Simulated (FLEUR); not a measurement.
# CeS: parallel and opposed starts, part 2 of 3

Wanted: the moments of CeS and the energy of each order that was tried.

FLEUR MaX-R8.1; PBE with U = 6 eV on Ce f; all-electron FLAPW, Dirac cores, scalar-relativistic bands.

So far, largest spin moment in the muffin-tin sphere (μB): step 2 (start 1: ferro +) 1.01.

### 3. Run 2 (antiferro q=(0,0,1/2) +-)

Another pattern of signs weighs the neighbour shells otherwise.

This order needs a doubled cell of 4 atoms. The mesh is halved along the doubled vector, so that both cells sample the same points. The k list default-1 (kpts.xml, not shown) is a Γ-centred 6×6×3 mesh.

Input file inp.xml:

```
<?xml version="1.0" encoding="UTF-8" standalone="no"?>
<fleurInput fleurInputVersion="0.39">
   <comment>
      CeS
   </comment>
   <calculationSetup>
      <cutoffs Kmax="3.6" Gmax="10.8" GmaxXC="10.8" numbands="0"/>
      <scfLoop itmax="130" minDistance="0.0001" maxIterBroyd="15" imix="Anderson" alpha="0.05" precondParam="0.0" spinf="2.0" sdNocoIR="T"/>
      <coreElectrons ctail="T" frcor="F" kcrel="0" coretail_lmax="0"/>
      <xcFunctional name="pbe" relativisticCorrections="F"/>
      <magnetism jspins="2"/>
      <soc l_soc="F" theta="0.0" phi="0.0" spav="F"/>
      <expertModes spex="0" secvar="F"/>
      <geometryOptimization l_f="F" forcealpha="1.0" forcemix="BFGS" epsdisp="0.00001" epsforce="0.00001"/>
      <ldaU l_linMix="F" mixParam="0.05" spinf="1.0"/>
   </calculationSetup>
   <cell>
      <bzIntegration valenceElectrons="36.0" mode="hist" fermiSmearingEnergy="0.00183747">
         <kPointListSelection listName="default-1"/>
         <xi:include xmlns:xi="http://www.w3.org/2001/XInclude" href="kpts.xml"> </xi:include>
      </bzIntegration>
      <xi:include xmlns:xi="http://www.w3.org/2001/XInclude" href="sym.xml"> </xi:include>
      <bulkLattice scale="1.0">
         <bravaisMatrix>
            <row-1>    0.0000000000000000     5.4594187739693991     5.4594187739693991</row-1>
            <row-2>    5.4594187739693991     0.0000000000000000     5.4594187739693991</row-2>
            <row-3>   10.9188375479387982    10.9188375479387982     0.0000000000000000</row-3>
         </bravaisMatrix>
      </bulkLattice>
   </cell>
   <atomSpecies>
      <species name="Cerium (Ce1.000" element="Ce" atomicNumber="58">
         <mtSphere radius="2.8" gridPoints="925" logIncrement="0.014"/>
         <atomicCutoffs lmax="10" lnonsphr="8"/>
         <electronConfig flipSpins="F">
            <coreConfig>(1s1/2) (2s1/2) (2p1/2) (2p3/2) (3s1/2) (3p1/2) (3p3/2) (4s1/2) (3d3/2) (3d5/2) (4p1/2) (4p3/2) (4d3/2) (4d5/2)</coreConfig>
            <valenceConfig>(5s1/2) (5p1/2) (5p3/2) (6s1/2) (5d3/2) (5d5/2) (4f5/2) (4f7/2)</valenceConfig>
            <stateOccupation state="(5d3/2)" spinUp="0.2" spinDown="0.2"/>
            <stateOccupation state="(5d5/2)" spinUp="0.3" spinDown="0.3"/>
            <stateOccupation state="(4f5/2)" spinUp="0.4285714285714" spinDown="0.0"/>
            <stateOccupation state="(4f7/2)" spinUp="0.5714285714286" spinDown="0.0"/>
         </electronConfig>
         <energyParameters s="6" p="6" d="5" f="4"/>
         <ldaU l="3" U="6.0" J="0.0" l_amf="F"/>
         <lo type="SCLO" l="0" n="5" eDeriv="0"/>
         <lo type="SCLO" l="1" n="5" eDeriv="0"/>
      </species>
      <species name="Cerium (Ce-1.000" element="Ce" atomicNumber="58">
         <mtSphere radius="2.8" gridPoints="925" logIncrement="0.014"/>
         <atomicCutoffs lmax="10" lnonsphr="8"/>
         <electronConfig flipSpins="F">
            <coreConfig>(1s1/2) (2s1/2) (2p1/2) (2p3/2) (3s1/2) (3p1/2) (3p3/2) (4s1/2) (3d3/2) (3d5/2) (4p1/2) (4p3/2) (4d3/2) (4d5/2)</coreConfig>
            <valenceConfig>(5s1/2) (5p1/2) (5p3/2) (6s1/2) (5d3/2) (5d5/2) (4f5/2) (4f7/2)</valenceConfig>
            <stateOccupation state="(5d3/2)" spinUp="0.2" spinDown="0.2"/>
            <stateOccupation state="(5d5/2)" spinUp="0.3" spinDown="0.3"/>
            <stateOccupation state="(4f5/2)" spinUp="0.0" spinDown="0.4285714285714"/>
            <stateOccupation state="(4f7/2)" spinUp="0.0" spinDown="0.5714285714286"/>
         </electronConfig>
         <energyParameters s="6" p="6" d="5" f="4"/>
         <ldaU l="3" U="6.0" J="0.0" l_amf="F"/>
         <lo type="SCLO" l="0" n="5" eDeriv="0"/>
         <lo type="SCLO" l="1" n="5" eDeriv="0"/>
      </species>
      <species name="Sulfur (S)" element="S" atomicNumber="16">
         <mtSphere radius="2.1" gridPoints="695" logIncrement="0.017"/>
         <atomicCutoffs lmax="8" lnonsphr="6"/>
         <electronConfig flipSpins="F">
            <coreConfig>(1s1/2) (2s1/2) (2p1/2) (2p3/2)</coreConfig>
            <valenceConfig>(3s1/2) (3p1/2) (3p3/2)</valenceConfig>
            <stateOccupation state="(3p1/2)" spinUp="0.666667" spinDown="0.666667"/>
            <stateOccupation state="(3p3/2)" spinUp="1.333333" spinDown="1.333333"/>
         </electronConfig>
         <energyParameters s="3" p="3" d="3" f="4"/>
      </species>
   </atomSpecies>
   <atomGroups>
      <atomGroup species="Cerium (Ce1.000">
         <relPos label="                   1">.0000000000 .0000000000 .0000000000</relPos>
         <force calculate="T" relaxXYZ="TTT"/>
      </atomGroup>
      <atomGroup species="Cerium (Ce-1.000">
         <relPos label="                   2">.0000000000 .0000000000 1.000/2.000</relPos>
         <force calculate="T" relaxXYZ="TTT"/>
      </atomGroup>
      <atomGroup species="Sulfur (S)">
         <relPos label="                   3">1.000/2.000 1.000/2.000 1.000/4.000</relPos>
         <relPos label="                   4">1.000/2.000 1.000/2.000 -1.000/4.000</relPos>
         <force calculate="T" relaxXYZ="TTT"/>
      </atomGroup>
   </atomGroups>
   <output dos="F" band="F" slice="F">
      <bandDOS minEnergy="-.5*Htr" maxEnergy="0.5*Htr" sigma="0.015" storeEVData="T"/>
      <plotting iplot="0" polar="F">
         <plot TwoD="T" vec1="  1.0  0.0  0.0" vec2="  0.0  1.0  0.0" vec3="  0.0  0.0  1.0" zero="  0.0  0.0  0.0" file="plot"/>
      </plotting>
      <moessbauerParams electricFieldGradient="F" isomerShift="F" coreHyperfine="F" valenceHyperfine="F"/>
   </output>
</fleurInput>
```

Input file crystal.txt:

```
CeS
&input film=F cartesian=F /
0.00000000000  2.88900000000  2.88900000000
2.88900000000  0.00000000000  2.88900000000
5.77800000000  5.77800000000  0.00000000000
1.8897261246
1.0 1.0 1.0

4
58 0.00000000000  0.00000000000  0.00000000000 : 1.000
58 0.00000000000  0.00000000000  0.50000000000 : -1.000
16 0.50000000000  0.50000000000  0.25000000000
16 0.50000000000  0.50000000000  0.75000000000

&kpt div1=6 div2=6 div3=3 gamma=T /
```

The run is started by

```bash
> OMP_NUM_THREADS=1 inpgen -f crystal.txt > inpgen.log  # inp.xml is then edited as shown
> OMP_NUM_THREADS=1 mpirun -n 4 fleur_MPI > fleur.log
```

Log:

```text
[banner, memory and clock lines left out]
Welcome to FLEUR        (www.flapw.de)
      MaX-Release 8.1          (www.max-centre.eu)

 ========== k-point set info ==========
 Selected k-point list: default-1
 k-point list type: mesh
 0 x 0 x 0
 Number of k points: 36

 ------------Calculation Setup---------------------------
 Number of PE/node        :            4
 Number of OMP-threads    :            1
 k-points in parallel     :            4
 pe's per k-point         :            1
 No of k-point loops      :            9
 Eigenvalue solver        :       lapack
 Number of basis functions:          549
 Approximate size of matrices (H+S) per k-point:         0.004 GB
 Iteration:     1   Distance:      18.94202614 me/bohr^3
 Iteration:     2   Distance:      17.93642074 me/bohr^3
 Iteration:     3   Distance:       5.97214790 me/bohr^3
 Iteration:     4   Distance:       1.19291868 me/bohr^3
 Iteration:     5   Distance:       0.68172541 me/bohr^3
 Iteration:     6   Distance:       0.17620786 me/bohr^3
 Iteration:     7   Distance:       0.14712418 me/bohr^3
 Iteration:     8   Distance:       0.04080229 me/bohr^3
 Iteration:     9   Distance:       0.01181147 me/bohr^3
 Iteration:    10   Distance:       0.00825325 me/bohr^3
 Iteration:    11   Distance:       0.00367668 me/bohr^3
 Iteration:    12   Distance:       0.00217409 me/bohr^3
 Iteration:    13   Distance:       0.00250429 me/bohr^3
 Iteration:    14   Distance:       0.00116989 me/bohr^3
 Iteration:    15   Distance:       0.00052068 me/bohr^3
 Iteration:    16   Distance:       0.00050006 me/bohr^3
 Iteration:    17   Distance:       0.00034132 me/bohr^3
 Iteration:    18   Distance:       0.00021295 me/bohr^3
 Iteration:    19   Distance:       0.00010748 me/bohr^3
 Iteration:    20   Distance:       0.00007931 me/bohr^3

 ********************************************************************
 Run finished successfully
 Stop message:
   all done
 ********************************************************************

--- out.xml (last complete iteration) ---
<iteration numberForCurrentRun="   20" overallNumber="   20">
         [... left out ...]
         <bandgap value="0.0000000541" units="eV"/>
         <sumValenceSingleParticleEnergies value="-3.3161572871" units="Htr"/>
         <FermiEnergy value="0.3978472907" units="Htr"/>
         <valenceDensity>
            <mtCharges spin="1">
               <mtCharge atomType="1" total="5.3797123" s="1.0267734" p="2.8738859" d="0.4409914" f="1.0333108"/>
               <mtCharge atomType="2" total="4.3460227" s="1.0249494" p="2.8687049" d="0.3940404" f="0.0534536"/>
               <mtCharge atomType="3" total="2.1529417" s="0.7238786" p="1.4011249" d="0.0264869" f="0.0012081"/>
            </mtCharges>
            <mtCharges spin="2">
               <mtCharge atomType="1" total="4.3460228" s="1.0249494" p="2.8687050" d="0.3940405" f="0.0534536"/>
               <mtCharge atomType="2" total="5.3797122" s="1.0267734" p="2.8738858" d="0.4409913" f="1.0333108"/>
               <mtCharge atomType="3" total="2.1529417" s="0.7238786" p="1.4011249" d="0.0264869" f="0.0012081"/>
            </mtCharges>
            <spinDependentCharge spin="1" total="18.0000000" interstitial="3.9683817" mtSpheres="14.0316184"/>
            <spinDependentCharge spin="2" total="18.0000000" interstitial="3.9683816" mtSpheres="14.0316183"/>
            <totalCharge value="36.0000000000"/>
         </valenceDensity>
         [... left out ...]
         <magneticMomentsInMTSpheres units="muBohr">
            <globalMagMoment atomType="1" vec="0.00000   0.00000   1.03369"/>
            <localMagMoment atomType="1" vec="0.00000   0.00000   1.03369"/>
            <globalMagMoment atomType="2" vec="0.00000   0.00000  -1.03369"/>
            <localMagMoment atomType="2" vec="0.00000   0.00000  -1.03369"/>
            <globalMagMoment atomType="3" vec="0.00000   0.00000   0.00000"/>
            <localMagMoment atomType="3" vec="0.00000   0.00000   0.00000"/>
         </magneticMomentsInMTSpheres>
         [... left out ...]
         <totalEnergy value="   -18529.3832568766" units="Htr">
            <sumOfEigenvalues value="   -11377.4988609025">
               <coreElectrons value="-11374.1827036154"/>
               <valenceElectrons value="-3.3161572871"/>
            </sumOfEigenvalues>
            <densityCoulombPotentialIntegral value="-30586.7945003230"/>
            <densityEffectivePotentialIntegral value="-31202.7872342654"/>
            <chargeDenXCDenIntegral value="-472.1421328947"/>
            <FockExchangeEnergyValence value="0.0000000000"/>
            <FockExchangeEnergyCore value="0.0000000000"/>
         [... left out ...]
            <dftUCorrection value="-0.2105570520"/>
            <tkbTimesEntropy value="0.0003734511"/>
            <freeEnergy value="-18529.3836303277"/>
            <extrapolationTo0K value="-18529.3834436021"/>
         </totalEnergy>
         [... left out ...]
         <ldaUDensityMatrixConvergence>
            <distance spin="1" distance="0.000015"/>
            <distance spin="2" distance="0.000015"/>
         </ldaUDensityMatrixConvergence>
         <densityConvergence units="me/bohr^3">
            <chargeDensity spin="1" distance="0.0000543510"/>
            <chargeDensity spin="2" distance="0.0000545033"/>
            <overallChargeDensity distance="0.0000793127"/>
            <spinDensity distance="0.0000745572"/>
         </densityConvergence>
      </iteration>
```

Run time: 52 s. Hardware: 4 MPI ranks of Arm Neoverse V2, shared host; peak memory 0.42 GiB; 3.4 min of CPU time.

Spin moment in the muffin-tin sphere by atom:

| atom | spin moment in the muffin-tin sphere (μB) |
| --- | --- |
| Ce1 | 1.03 |
| Ce2 | -1.03 |
| S3 | 0.00 |
| S4 | 0.00 |

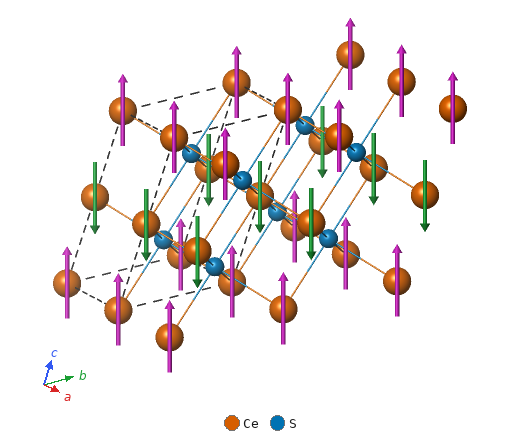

Spin moment in the muffin-tin sphere as arrows, the longest 1.03 μB. Up and down stand for the sign. Arrows give size and sign along the axis of quantisation, drawn up and down the page. The two directions have two colours. Bonds to atoms that aren't drawn are left out. 2×2×1 cells are drawn. Some periodic images of atoms are drawn too.

Numbers from this step:

| Quantity | Value |
| --- | --- |
| free energy | -504210.2149 eV |
| program's band gap on this mesh (in a metal only a level spacing) | 5.41e-8 eV |
| magnetization | 0 μB |
| final state | antiferromagnetic |

It lies 2.86 meV a seeded atom under the first start, and its largest moment is 1.03 μB against 1.01 μB.

### 4. Start 3: antiferro q=(0,1/2,1/2) +-

An opposed order shows whether neighbours prefer unlike signs.

The cell is doubled to 4 atoms to hold this order. The mesh is halved along the doubled vector, so that both cells sample the same points. The k list default-1 (kpts.xml, not shown) is a Γ-centred 6×3×6 mesh.

inp.xml, as its differences from that of step 3:

```diff
@@ -25,4 +25,4 @@
             <row-1>    0.0000000000000000     5.4594187739693991     5.4594187739693991</row-1>
-            <row-2>    5.4594187739693991     0.0000000000000000     5.4594187739693991</row-2>
-            <row-3>   10.9188375479387982    10.9188375479387982     0.0000000000000000</row-3>
+            <row-2>   10.9188375479387982     0.0000000000000000    10.9188375479387982</row-2>
+            <row-3>   10.9188375479387982     5.4594187739693991     5.4594187739693991</row-3>
          </bravaisMatrix>
@@ -81,3 +81,3 @@
       <atomGroup species="Cerium (Ce-1.000">
-         <relPos label="                   2">.0000000000 .0000000000 1.000/2.000</relPos>
+         <relPos label="                   2">.0000000000 1.000/2.000 .0000000000</relPos>
          <force calculate="T" relaxXYZ="TTT"/>
@@ -85,4 +85,7 @@
       <atomGroup species="Sulfur (S)">
-         <relPos label="                   3">1.000/2.000 1.000/2.000 1.000/4.000</relPos>
-         <relPos label="                   4">1.000/2.000 1.000/2.000 -1.000/4.000</relPos>
+         <relPos label="                   3">1.000/2.000 .0000000000 1.000/2.000</relPos>
+         <force calculate="T" relaxXYZ="TTT"/>
+      </atomGroup>
+      <atomGroup species="Sulfur (S)">
+         <relPos label="                   4">1.000/2.000 1.000/2.000 1.000/2.000</relPos>
          <force calculate="T" relaxXYZ="TTT"/>
```

Input file crystal.txt:

```
CeS
&input film=F cartesian=F /
0.00000000000  2.88900000000  2.88900000000
5.77800000000  0.00000000000  5.77800000000
5.77800000000  2.88900000000  2.88900000000
1.8897261246
1.0 1.0 1.0

4
58 0.00000000000  0.00000000000  0.00000000000 : 1.000
58 0.00000000000  0.50000000000  0.00000000000 : -1.000
16 0.50000000000  0.00000000000  0.50000000000
16 0.50000000000  0.50000000000  0.50000000000

&kpt div1=6 div2=3 div3=6 gamma=T /
```

Log:

```text
[banner, memory and clock lines left out]
Welcome to FLEUR        (www.flapw.de)
      MaX-Release 8.1          (www.max-centre.eu)

 ========== k-point set info ==========
 Selected k-point list: default-1
 k-point list type: mesh
 0 x 0 x 0
 Number of k points: 36

 [... set-up left out ...]
 Iteration:     1   Distance:      18.94140036 me/bohr^3
 Iteration:     2   Distance:      17.93578047 me/bohr^3
 Iteration:     3   Distance:       5.97292655 me/bohr^3
 Iteration:     4   Distance:       1.19123098 me/bohr^3
 Iteration:     5   Distance:       0.68294802 me/bohr^3
[...]
[... left out ...]
            <freeEnergy value="-18529.3835791323"/>
            <extrapolationTo0K value="-18529.3833888904"/>
         </totalEnergy>
         [... left out ...]
         <ldaUDensityMatrixConvergence>
            <distance spin="1" distance="0.000002"/>
            <distance spin="2" distance="0.000002"/>
         </ldaUDensityMatrixConvergence>
         <densityConvergence units="me/bohr^3">
            <chargeDensity spin="1" distance="0.0000303239"/>
            <chargeDensity spin="2" distance="0.0000303240"/>
            <overallChargeDensity distance="0.0000461404"/>
            <spinDensity distance="0.0000393602"/>
         </densityConvergence>
      </iteration>
```

It took 42 s on 4 MPI ranks; peak memory 0.44 GiB; 2.8 min of CPU time.

Spin moment in the muffin-tin sphere by atom:

```csv
atom,spin moment in the muffin-tin sphere (μB)
Ce1,1.02
Ce2,-1.02
S3,0.00
S4,0.00
```

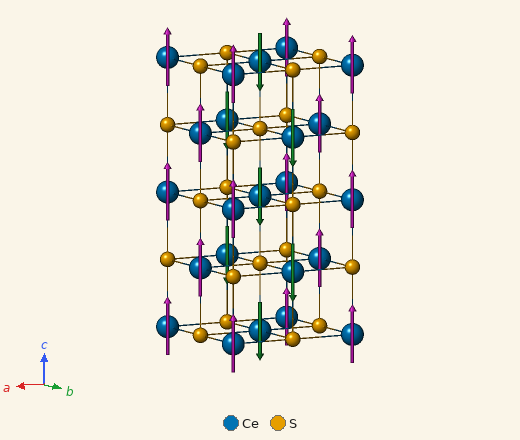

Spin moment in the muffin-tin sphere as arrows, the longest 1.02 μB. Up and down stand for the sign. Arrows give size and sign along the axis of quantisation, drawn up and down the page. The two directions have two colours. 1×1×2 conventional cells are drawn. Some periodic images of atoms are drawn too.

Numbers from this step:

* free energy: -504210.2135 eV
* program's band gap on this mesh (in a metal only a level spacing): 0 eV
* magnetization: 0 μB
* final state: antiferromagnetic

It lies 2.16 meV a seeded atom under the first start, and its largest moment is 1.02 μB against 1.01 μB.

(Part 2 of 3 ends here.)

[Logs and program files are shortened in this print: banners, set-up blocks, solver, clock and traceback lines can be left out without a mark of their own.]

[Logs are printed without paths, hosts, clocks, repeated set-up lines and the standing remarks that a program may print on its own settings, such as how far it seeks lower states.]

[Hosts, paths, dates, database ids (printed as entryN), source tags and the programs' standing remarks are cut or masked in the printed files.]

[Where a cell is said to come from a database of computed structures, the database is the Materials Project.]
